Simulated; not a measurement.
## B9N9: single-point calculation

System: B9N9, multiplicity 3.
Method: UKS wB97/STO-3G.

The geometry comes from this level: PBE-D4/def2-SVP. Figures and captions count atoms from 1; the log counts them from 0 in places.

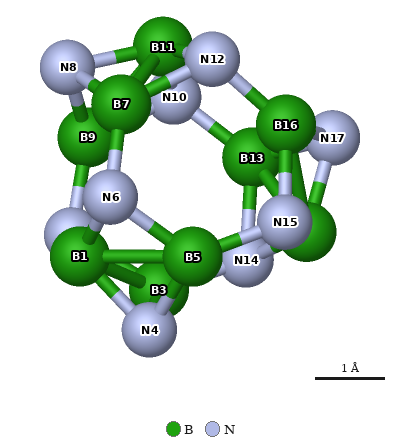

The input geometry (ball-and-stick view, seen at a tilt; atoms are numbered from 1 in the order of the input). Bond lengths as drawn: B–B 1.86 Å and B–N 1.45 to 1.51 Å.

Input file
```yaml
crystal:
  periodic: [false, false, false]
  atoms:
    - {symbol: B, position_ang: [0.003096, 1.962726, 0.226010]}
    - {symbol: N, position_ang: [-1.335544, 1.499107, -0.205948]}
    - {symbol: B, position_ang: [-1.165732, 0.849940, 1.142400]}
    - {symbol: N, position_ang: [0.001124, 1.642670, 1.664659]}
    - {symbol: B, position_ang: [1.166344, 0.845980, 1.144732]}
    - {symbol: N, position_ang: [1.341035, 1.494596, -0.203271]}
    - {symbol: B, position_ang: [1.168428, 0.564396, -1.304945]}
    - {symbol: N, position_ang: [0.003308, 0.620488, -2.254897]}
    - {symbol: B, position_ang: [-1.163898, 0.568346, -1.307282]}
    - {symbol: N, position_ang: [-1.338659, -0.923187, -1.195364]}
    - {symbol: B, position_ang: [0.000482, -0.785265, -1.812734]}
    - {symbol: N, position_ang: [1.337895, -0.927722, -1.192666]}
    - {symbol: B, position_ang: [-1.168669, -1.412481, 0.161525]}
    - {symbol: N, position_ang: [-1.340620, -0.569110, 1.397156]}
    - {symbol: N, position_ang: [1.335893, -0.573652, 1.399832]}
    - {symbol: B, position_ang: [1.163517, -1.416427, 0.163867]}
    - {symbol: N, position_ang: [-0.004436, -2.263139, 0.590265]}
    - {symbol: B, position_ang: [-0.003584, -1.177266, 1.586672]}
basis:
  gaussian: {orbitals: STO-3G}
magnetization: {spin_polarized: true, initial_magnetization: 2}
hamiltonian: {xc: {name: wB97}}
scf: {lower_state_search: full}
output: {forces: true}
```

Run as:
```bash
dft run in.yaml --threads 4 --pin off --events-out ev --progress --plain --max-ram 6963MiB
```

Output
```
Functional definition: wB97
  name "wB97"
  cite "Chai & Head-Gordon, J. Chem. Phys. 128, 084106 (2008) doi:10.1063/1.2834918"
  cite "Becke, J. Chem. Phys. 107, 8554 (1997) doi:10.1063/1.475007"
  parameter omega = 0.4/bohr
  parameter cx1 = 1.13116
  parameter cx2 = -2.74915
  parameter cx3 = 12.0900
  parameter cx4 = -5.71642
  parameter css1 = -2.55352
  parameter css2 = 11.8926
  parameter css3 = -26.9452
  parameter css4 = 17.0927
  parameter cos1 = 3.99051
  parameter cos2 = -17.0066
  parameter cos3 = 1.07292
  parameter cos4 = 8.88211
  # The coefficients of nought are those of the uniform gas.
  exchange = spin_sum(e_x_unif_sr(omega)*poly(b97_u_x, 1, cx1, cx2, cx3, cx4)) + exact_x_lr(omega)
  correlation = spin_sum(e_c_pw_same_spin*poly(b97_u_same, 1, css1, css2, css3, css4))
      + integral(e_c_pw_opposite_spin*poly(b97_u_opposite, 1, cos1, cos2, cos3, cos4))
1295 factors; integrals over basis functions are off by at most 1.3e-4 eV
477 factors; integrals over basis functions are off by at most 7.5e-7 eV
mean field evaluation 1: about -19238.4347 eV, gradient 4.1e1 eV
mean field evaluation 2: about -19238.1592 eV, gradient 4.1e1 eV
mean field evaluation 4: about -19250.6557 eV, gradient 2.7e0 eV
mean field evaluation 8: about -19250.9243 eV, gradient 4.2e-1 eV
mean field evaluation 16: about -19251.9143 eV, gradient 6.2e0 eV
mean field evaluation 32: about -19252.2079 eV, gradient 1.1e0 eV
mean field evaluation 64: about -19252.3650 eV, gradient 1.0e-1 eV
mean field evaluation 96: about -19252.6468 eV, gradient 1.1e0 eV
mean field -19252.36726234 eV, -707.5114471678 hartree, gradient 2.1e-6 eV, S^2 2.010757; 8 other end points of the search recorded, 0 dependent functions left out
the calculation of the forces begins
reference -19252.36725616 eV, -707.5114469407 hartree; 55, 53 occupied and 35, 37 virtual orbitals, 1295 factors
Total energy: -19252.36725616 eV, -707.5114469407 hartree
Atom 0 at     0.003096     1.962726     0.226010 Å, force     0.004075     1.498993    -1.168103 eV/Å
Atom 1 at    -1.335544     1.499107    -0.205948 Å, force     0.089722     0.089529     0.458266 eV/Å
Atom 2 at    -1.165732     0.849940     1.142400 Å, force    -0.975281     0.289547     0.327761 eV/Å
Atom 3 at     0.001124     1.642670     1.664659 Å, force     0.000358     0.374405     0.372760 eV/Å
Atom 4 at     1.166344     0.845980     1.144732 Å, force     0.975203     0.286669     0.329473 eV/Å
Atom 5 at     1.341035     1.494596    -0.203271 Å, force    -0.090513     0.089183     0.457977 eV/Å
Atom 6 at     1.168428     0.564396    -1.304945 Å, force     0.966124     0.558980    -0.001789 eV/Å
Atom 7 at     0.003308     0.620488    -2.254897 Å, force     0.001104     0.169743    -0.719035 eV/Å
Atom 8 at    -1.163898     0.568346    -1.307282 Å, force    -0.964098     0.561877    -0.003917 eV/Å
Atom 9 at    -1.338659    -0.923187    -1.195364 Å, force     0.514559     0.428241    -0.390635 eV/Å
Atom 10 at     0.000482    -0.785265    -1.812734 Å, force    -0.002069    -1.459036    -0.777933 eV/Å
Atom 11 at     1.337895    -0.927722    -1.192666 Å, force    -0.512016     0.429846    -0.391657 eV/Å
Atom 12 at    -1.168669    -1.412481     0.161525 Å, force    -3.611138    -0.046907    -0.966040 eV/Å
Atom 13 at    -1.340620    -0.569110     1.397156 Å, force    -0.247192    -0.084575    -0.378134 eV/Å
Atom 14 at     1.335893    -0.573652     1.399832 Å, force     0.247409    -0.085600    -0.377670 eV/Å
Atom 15 at     1.163517    -1.416427     0.163867 Å, force     3.613057    -0.058788    -0.959069 eV/Å
Atom 16 at    -0.004436    -2.263139     0.590265 Å, force    -0.005411    -3.430257    -0.308950 eV/Å
Atom 17 at    -0.003584    -1.177266     1.586672 Å, force    -0.003893     0.388150     4.496693 eV/Å
Dipole moment:    -0.000240    -0.156120    -0.000792 e Å
```

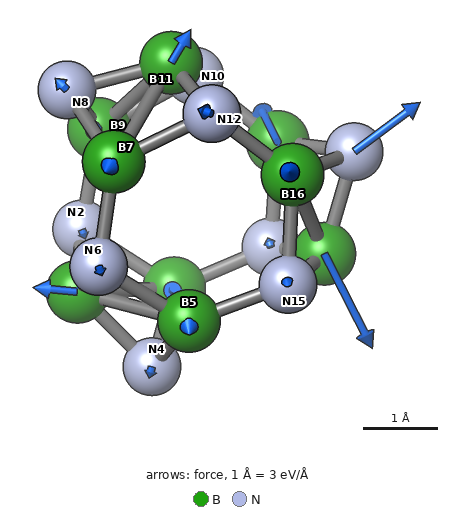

Forces on the atoms as blue arrows (ball-and-stick view, seen at a tilt; atoms are numbered from 1 in the order of the input). The largest act on B18 (4.51 eV/Å); B13, B16 (3.74 eV/Å); N17 (3.44 eV/Å); B1 (1.90 eV/Å), among others. The geometry is not a stationary point of this energy.

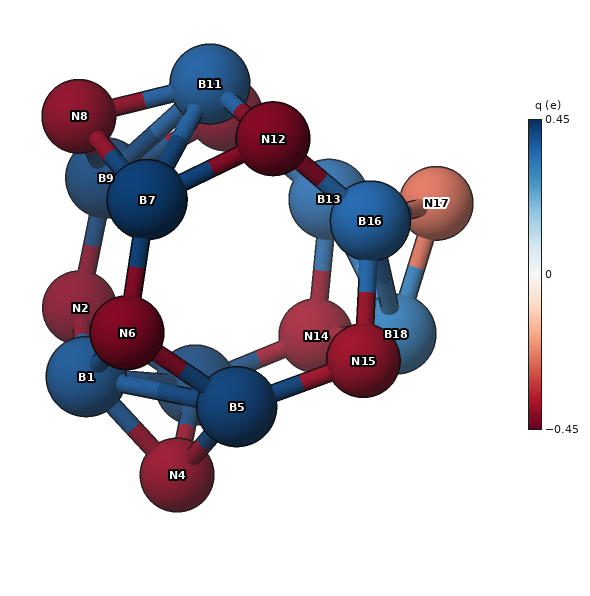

Mulliken charges, as the colour of each atom (ball-and-stick view, seen at a tilt; atoms are numbered from 1 in the order of the input). By element: B +0.32 to +0.43 and N −0.42 to −0.25 e.

Summary

- outcome: converged
- total energy: −19252.3673 eV
- ⟨S²⟩: 2.011
- SCF solution under orbital rotations: stable
- largest force (length of the vector): 4.513 eV/Å
- dipole moment: 0.75 D
- hardware: 4 threads of AMD EPYC, 15 GiB of memory available, shared host
- wall time: 21 s (CPU time 80 s)
- peak memory: 0.66 GiB
